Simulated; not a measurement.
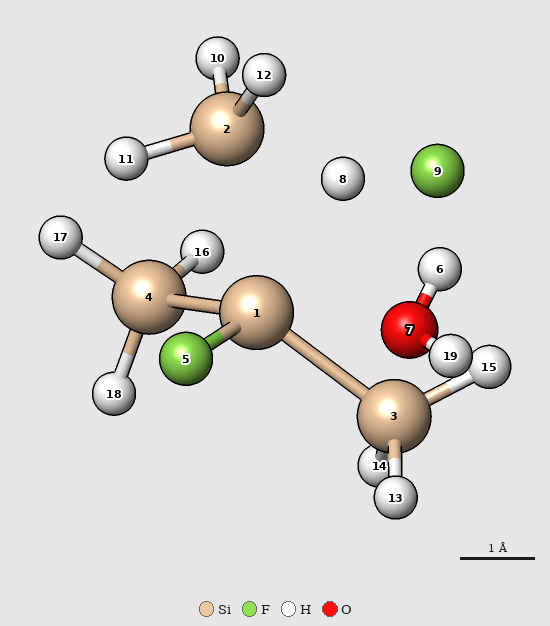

Fig. 1: The starting structure (ball-and-stick view, seen at a tilt; atoms are numbered from 1 in the order of the input). Bond lengths as drawn: F–Si 1.64 Å, H–O 0.96 to 0.97 Å, H–Si 1.46 to 1.49 Å and Si–Si 2.34 Å.

**Si4H12OF2: geometry relaxation (part 1 of 2)**

System: Si4H12OF2.
Method: RKS PBE0-D4/def2-SVP.

The input holds or restrains some coordinates. Figures and captions count atoms from 1; the log counts them from 0 in places.

## The input
```yaml
crystal:
  periodic: [false, false, false]
  atoms:
    - {symbol: Si, position_ang: [-0.549300, -0.147300, -0.384700]}
    - {symbol: Si, position_ang: [1.918800, 0.532100, -1.251100]}
    - {symbol: Si, position_ang: [-1.564700, -0.162200, 1.720000]}
    - {symbol: Si, position_ang: [-0.868700, -1.905300, -1.892200]}
    - {symbol: F, position_ang: [-1.190400, 1.141800, -1.167100]}
    - {symbol: H, position_ang: [0.751400, 1.511700, 1.971300]}
    - {symbol: O, position_ang: [-0.087100, 1.944600, 1.742900]}
    - {symbol: H, position_ang: [1.526500, 0.224900, 0.414500]}
    - {symbol: F, position_ang: [1.885600, 0.186100, 1.648000]}
    - {symbol: H, position_ang: [2.674300, -0.680700, -1.592300]}
    - {symbol: H, position_ang: [1.307200, 1.004800, -2.496400]}
    - {symbol: H, position_ang: [2.877700, 1.580600, -0.877900]}
    - {symbol: H, position_ang: [-2.501100, 0.929300, 1.982000]}
    - {symbol: H, position_ang: [-2.422000, -1.373500, 1.628600]}
    - {symbol: H, position_ang: [-0.675800, -0.422400, 2.844200]}
    - {symbol: H, position_ang: [-0.275500, -3.124800, -1.336600]}
    - {symbol: H, position_ang: [-0.284500, -1.701100, -3.221200]}
    - {symbol: H, position_ang: [-2.293300, -2.188000, -2.107500]}
    - {symbol: H, position_ang: [-0.229200, 2.649400, 2.375400]}
basis:
  gaussian: {orbitals: def2-SVP}
hamiltonian: {xc: pbe0, dispersion: d4}
relax: {f_tol: 0.04, max_steps: 150, escape_saddle: false, constraints: [{distance: [0, 6]}, {distance: [5, 8]}, {distance: [1, 7]}, {distance: [0, 1]}, {distance: [5, 6]}, {distance: [7, 8]}]}
```

Launch command:
```bash
dft run in.yaml --threads 4 --pin off --events-out ev --progress --plain --max-ram 46080MiB --backend cuda --devices 0, --max-vram 37GiB
```

## Log
```
Functional definition: PBE0
  name "PBE0"
  cite "Adamo & Barone, J. Chem. Phys. 110, 6158 (1999) doi:10.1063/1.478522"
  cite "Perdew, Burke & Ernzerhof, Phys. Rev. Lett. 77, 3865 (1996) doi:10.1103/PhysRevLett.77.3865"
  parent pbe
  parameter a = 0.25
  parameter kappa = 0.804
  parameter beta = 0.06672455060314922
  exchange = (1 - a)*pbe_x(kappa = kappa, mu = beta*pi^2/3) + a*exact_x
  correlation = pbe_c(beta = beta)
1773 factors; integrals over basis functions are off by at most 3.9e-4 eV
mean field evaluation 1: about -39142.7068 eV, gradient 6.0e1 eV
mean field evaluation 2: about -39126.2051 eV, gradient 1.1e2 eV
mean field evaluation 4: about -39149.0137 eV, gradient 6.3e0 eV
mean field evaluation 8: about -39149.0940 eV, gradient 1.2e-1 eV
mean field evaluation 16: about -39149.0940 eV, gradient 2.9e-5 eV
mean field -39149.09401980 eV, -1438.7026690188 hartree, gradient 2.9e-5 eV, S^2 0.000000; 0 other end points of the search recorded, 0 dependent functions left out
the calculation of the forces begins
reference -39149.09405588 eV, -1438.7026703445 hartree; 47, 47 occupied and 127, 127 virtual orbitals, 1773 factors
relax step   1: F+E_penalty+E_count = -39149.56356136 eV  Δ(F+E_penalty+E_count) = +0.000e0 eV  max|allowed force component| = 6.128e-1 eV/Å  Δτ_max = 0.0000 Å  (27 SCF iters, accepted)
  distance Si 0 - O 6 held at 3.019330 Å   reaction = +4.2880e-1 eV/Å
  distance H 5 - F 8 held at 1.774302 Å   reaction = +2.0307e-1 eV/Å
  distance Si 1 - H 7 held at 1.738532 Å   reaction = -8.5933e-1 eV/Å
  distance Si 0 - Si 1 held at 2.702545 Å   reaction = +9.1677e-1 eV/Å
  distance H 5 - O 6 held at 0.970902 Å   reaction = -3.0870e-1 eV/Å
  distance H 7 - F 8 held at 1.285294 Å   reaction = +2.7087e0 eV/Å
these checks for a lower state are left out or cut short: starts, cluster_reference, orbital_swaps, neighbouring_geometries, increment
1773 factors; integrals over basis functions are off by at most 4.4e-4 eV
mean field -39149.41324502 eV, -1438.7144003291 hartree, gradient 9.7e-6 eV, S^2 0.000000; 0 other end points of the search recorded, 0 dependent functions left out
[... from here on the field's lines of each further geometry are left out, up to the last ...]
relax step   2: F+E_penalty+E_count = -39149.88457345 eV  Δ(F+E_penalty+E_count) = -3.210e-1 eV  max|allowed force component| = 3.151e-1 eV/Å  Δτ_max = 0.1920 Å  (30 SCF iters, accepted)
relax step   3: F+E_penalty+E_count = -39149.92160377 eV  Δ(F+E_penalty+E_count) = -3.703e-2 eV  max|allowed force component| = 4.843e-1 eV/Å  Δτ_max = 0.1905 Å  (31 SCF iters, accepted)
relax step   4: F+E_penalty+E_count = -39150.01784071 eV  Δ(F+E_penalty+E_count) = -9.624e-2 eV  max|allowed force component| = 2.391e-1 eV/Å  Δτ_max = 0.2069 Å  (28 SCF iters, accepted)
relax step   5: F+E_penalty+E_count = -39150.02109349 eV  Δ(F+E_penalty+E_count) = -3.253e-3 eV  max|allowed force component| = 1.926e-1 eV/Å  Δτ_max = 0.1234 Å  (29 SCF iters, accepted)
relax step   6: F+E_penalty+E_count = -39150.04275837 eV  Δ(F+E_penalty+E_count) = -2.166e-2 eV  max|allowed force component| = 1.565e-1 eV/Å  Δτ_max = 0.1863 Å  (28 SCF iters, accepted)
relax step   7: F+E_penalty+E_count = -39150.05600536 eV  Δ(F+E_penalty+E_count) = -1.325e-2 eV  max|allowed force component| = 5.734e-2 eV/Å  Δτ_max = 0.1249 Å  (30 SCF iters, accepted)
relax step   8: F+E_penalty+E_count = -39150.05998272 eV  Δ(F+E_penalty+E_count) = -3.977e-3 eV  max|allowed force component| = 1.219e-1 eV/Å  Δτ_max = 0.0340 Å  (30 SCF iters, accepted)
relax step   9: F+E_penalty+E_count = -39150.06106509 eV  Δ(F+E_penalty+E_count) = -1.082e-3 eV  max|allowed force component| = 1.467e-1 eV/Å  Δτ_max = 0.0331 Å  (30 SCF iters, accepted)
relax step  10: F+E_penalty+E_count = -39150.06265751 eV  Δ(F+E_penalty+E_count) = -1.592e-3 eV  max|allowed force component| = 1.519e-1 eV/Å  Δτ_max = 0.0206 Å  (30 SCF iters, accepted)
relax step  11: F+E_penalty+E_count = -39150.06409401 eV  Δ(F+E_penalty+E_count) = -1.436e-3 eV  max|allowed force component| = 1.454e-1 eV/Å  Δτ_max = 0.0400 Å  (31 SCF iters, accepted)
relax step  12: F+E_penalty+E_count = -39150.06778563 eV  Δ(F+E_penalty+E_count) = -3.692e-3 eV  max|allowed force component| = 1.344e-1 eV/Å  Δτ_max = 0.0879 Å  (30 SCF iters, accepted)
relax step  13: F+E_penalty+E_count = -39150.07451230 eV  Δ(F+E_penalty+E_count) = -6.727e-3 eV  max|allowed force component| = 1.518e-1 eV/Å  Δτ_max = 0.0576 Å  (30 SCF iters, accepted)
relax step  14: F+E_penalty+E_count = -39150.09031193 eV  Δ(F+E_penalty+E_count) = -1.580e-2 eV  max|allowed force component| = 1.827e-1 eV/Å  Δτ_max = 0.0782 Å  (30 SCF iters, accepted)
relax step  15: F+E_penalty+E_count = -39150.12138781 eV  Δ(F+E_penalty+E_count) = -3.108e-2 eV  max|allowed force component| = 2.210e-1 eV/Å  Δτ_max = 0.0796 Å  (30 SCF iters, accepted)
relax step  16: F+E_penalty+E_count = -39150.16238769 eV  Δ(F+E_penalty+E_count) = -4.100e-2 eV  max|allowed force component| = 2.293e-1 eV/Å  Δτ_max = 0.0702 Å  (30 SCF iters, accepted)
relax step  17: F+E_penalty+E_count = -39150.19895976 eV  Δ(F+E_penalty+E_count) = -3.657e-2 eV  max|allowed force component| = 2.032e-1 eV/Å  Δτ_max = 0.0702 Å  (25 SCF iters, accepted)
relax step  18: F+E_penalty+E_count = -39150.23593265 eV  Δ(F+E_penalty+E_count) = -3.697e-2 eV  max|allowed force component| = 6.088e-1 eV/Å  Δτ_max = 0.1951 Å  (29 SCF iters, accepted)
relax step  19: F+E_penalty+E_count = -39150.27729208 eV  Δ(F+E_penalty+E_count) = -4.136e-2 eV  max|allowed force component| = 5.618e-1 eV/Å  Δτ_max = 0.1924 Å  (28 SCF iters, accepted)
relax step  20: F+E_penalty+E_count = -39150.33769430 eV  Δ(F+E_penalty+E_count) = -6.040e-2 eV  max|allowed force component| = 4.044e-1 eV/Å  Δτ_max = 0.2000 Å  (27 SCF iters, accepted)
relax step  21: F+E_penalty+E_count = -39150.38479569 eV  Δ(F+E_penalty+E_count) = -4.710e-2 eV  max|allowed force component| = 3.340e-1 eV/Å  Δτ_max = 0.1942 Å  (27 SCF iters, accepted)
relax step  22: F+E_penalty+E_count = -39150.42300643 eV  Δ(F+E_penalty+E_count) = -3.821e-2 eV  max|allowed force component| = 1.388e-1 eV/Å  Δτ_max = 0.1998 Å  (28 SCF iters, accepted)
relax step  23: F+E_penalty+E_count = -39150.44303742 eV  Δ(F+E_penalty+E_count) = -2.003e-2 eV  max|allowed force component| = 7.586e-2 eV/Å  Δτ_max = 0.1999 Å  (28 SCF iters, accepted)
relax step  24: F+E_penalty+E_count = -39150.44742991 eV  Δ(F+E_penalty+E_count) = -4.392e-3 eV  max|allowed force component| = 2.669e-1 eV/Å  Δτ_max = 0.1975 Å  (28 SCF iters, accepted)
relax step  25: F+E_penalty+E_count = -39150.45173853 eV  Δ(F+E_penalty+E_count) = -4.309e-3 eV  max|allowed force component| = 2.879e-1 eV/Å  Δτ_max = 0.0666 Å  (25 SCF iters, accepted)
relax step  26: F+E_penalty+E_count = -39150.45478515 eV  Δ(F+E_penalty+E_count) = -3.047e-3 eV  max|allowed force component| = 1.269e-1 eV/Å  Δτ_max = 0.0308 Å  (25 SCF iters, accepted)
relax step  27: F+E_penalty+E_count = -39150.45613495 eV  Δ(F+E_penalty+E_count) = -1.350e-3 eV  max|allowed force component| = 7.706e-2 eV/Å  Δτ_max = 0.0318 Å  (25 SCF iters, accepted)
relax step  28: F+E_penalty+E_count = -39150.45637176 eV  Δ(F+E_penalty+E_count) = -2.368e-4 eV  max|allowed force component| = 7.706e-2 eV/Å  Δτ_max = 0.0125 Å  (26 SCF iters, accepted)
relax step  29: F+E_penalty+E_count = -39150.45718147 eV  Δ(F+E_penalty+E_count) = -8.097e-4 eV  max|allowed force component| = 8.275e-2 eV/Å  Δτ_max = 0.0406 Å  (24 SCF iters, accepted)
relax step  30: F+E_penalty+E_count = -39150.45760934 eV  Δ(F+E_penalty+E_count) = -4.279e-4 eV  max|allowed force component| = 7.626e-2 eV/Å  Δτ_max = 0.0321 Å  (25 SCF iters, accepted)
relax step  31: F+E_penalty+E_count = -39150.45796521 eV  Δ(F+E_penalty+E_count) = -3.559e-4 eV  max|allowed force component| = 4.708e-2 eV/Å  Δτ_max = 0.0209 Å  (25 SCF iters, accepted)
the calculation of the forces begins
reference -39149.99475097 eV, -1438.7357702785 hartree; 47, 47 occupied and 127, 127 virtual orbitals, 1773 factors
relax step  32: F+E_penalty+E_count = -39150.45817438 eV  Δ(F+E_penalty+E_count) = -2.092e-4 eV  max|allowed force component| = 1.904e-2 eV/Å  Δτ_max = 0.0103 Å  (25 SCF iters, accepted)
  distance Si 0 - O 6 held at 3.019330 Å   reaction = +8.5720e-3 eV/Å
  distance H 5 - F 8 held at 1.774302 Å   reaction = -4.1025e-1 eV/Å
  distance Si 1 - H 7 held at 1.738532 Å   reaction = -6.2459e-1 eV/Å
  distance Si 0 - Si 1 held at 2.702545 Å   reaction = -8.7821e-1 eV/Å
  distance H 5 - O 6 held at 0.970902 Å   reaction = +1.0455e-1 eV/Å
  distance H 7 - F 8 held at 1.285294 Å   reaction = -3.6951e0 eV/Å
1773 factors; integrals over basis functions are off by at most 7.0e-4 eV
mean field evaluation 224: about -39149.9974 eV, gradient 5.3e-1 eV
```

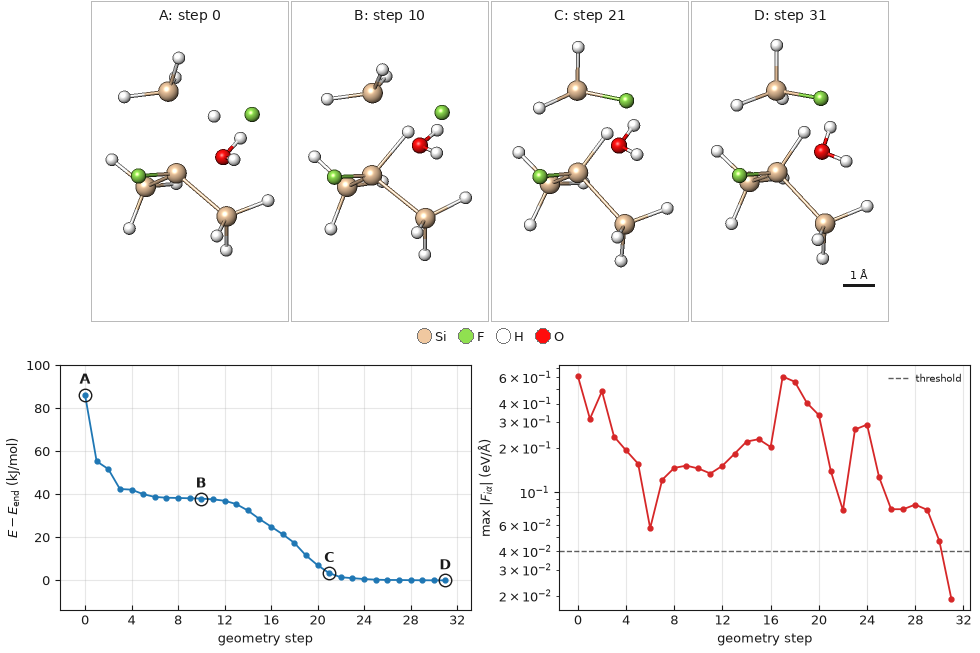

Fig. 2: Frames of the restrained relaxation (ball-and-stick view, seen at a tilt) above the curves, on which the letters mark them (the first geometry is step 0 here and step 1 in the log).

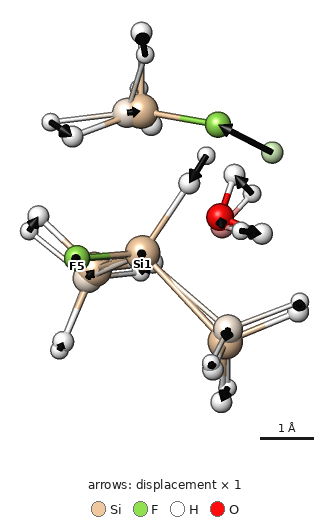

Fig. 3: Start (faint) and end (solid) with the displacements as black arrows, at true length (ball-and-stick view, seen at a tilt). The two geometries are laid on each other by the best rigid fit. The atom that moves furthest after the best rigid fit is F9 (1.18 Å). By element the largest moves are F 1.18 Å, H 0.85 Å, Si 0.32 Å, O 0.24 Å. Among the contacts that change: Si2–F9 2.920 → 1.733 Å, Si1–H8 2.255 → 1.609 Å, Si3–H15 1.457 → 1.497 Å, Si3–H13 1.462 → 1.492 Å. New bonds form: Si1–H8 (2.26 → 1.61 Å), Si2–F9 (2.92 → 1.73 Å). Among the angles that change: Si1–Si3–H14 101.6° → 111.9°, Si3–Si1–Si4 121.1° → 111.1°, H10–Si2–H11 106.5° → 114.8°. The energy falls by 86.3 kJ/mol in 31 geometry steps. The largest force component goes from 0.61 to 0.019 eV/Å. (Atoms are counted from 1 in the order of the input.)

Time and hardware: the PBE0-D4/def2-SVP run behind this (19 atoms in its input) took 56 s of wall time on one NVIDIA H100 GPU, with 4 threads of AMD EPYC 7R13. The host and GPU were shared with other jobs. The program was a development build.
